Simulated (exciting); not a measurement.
System: ZrZn, space group Pm-3m (No. 221).

Structure:
```cif
data_structure
_symmetry_space_group_name_H-M 'P 1'
_symmetry_Int_Tables_number 1
_cell_length_a 3.3233
_cell_length_b 3.3233
_cell_length_c 3.3233
_cell_angle_alpha 90.000
_cell_angle_beta 90.000
_cell_angle_gamma 90.000
_cell_volume 36.70
loop_
_atom_site_label
_atom_site_type_symbol
_atom_site_fract_x
_atom_site_fract_y
_atom_site_fract_z
_atom_site_occupancy
Zr1 Zr 0.50000 0.50000 0.50000 1
Zn1 Zn 0.00000 0.00000 0.00000 1
```

Method: all-electron LAPW DFT, no spin polarisation; energies at scaled volumes of the given cell, shape and fractions fixed, counted from the fit's minimum, third-order Birch-Murnaghan fit (exciting sodium). Level: PBEsol.

| setting | value |
| --- | --- |
| k mesh | 8×8×8 |
| occupations | Fermi–Dirac |
| smearing width | 0.05 eV |
| potentials | all electron LAPW+lo, shipped species files |
| program settings | rgkmax 9 |

What does the calculation give for the energy against volume? The volume takes the values 17.25, 17.62, 17.98, 18.35, 18.72, 19.45 Å³/atom.

A third-order Birch–Murnaghan fit gives V0 = 17.86 Å³/atom, B0 = 118 GPa and B′ = 4.3. The energy is 8.10 meV/atom at volume 17.25 Å³/atom and 45.23 meV/atom at 19.45 Å³/atom; the lowest computed point is at volume 17.98 Å³/atom (0.39 meV/atom).

```csv
volume (Å³/atom),energy (meV/atom)
17.25,8.10
17.62,1.18
17.98,0.39
18.35,4.78
18.72,14.14
19.45,45.23
```

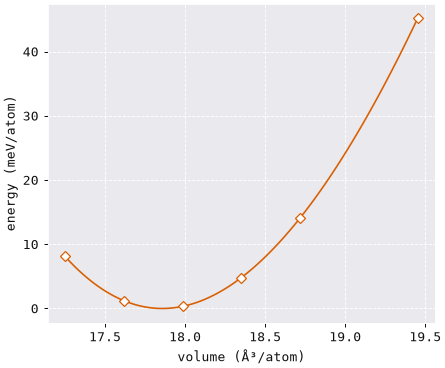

Run times: 6 of the runs behind this (PBEsol equation of state; inputs of 2 atoms) needed 59 to 68 s of wall time each (median 61 s), on one thread of Intel Xeon 6975P-C (Granite Rapids). Launch command: `OMP_NUM_THREADS=1 exciting_smp`. The hosts were shared, so the times are rough.
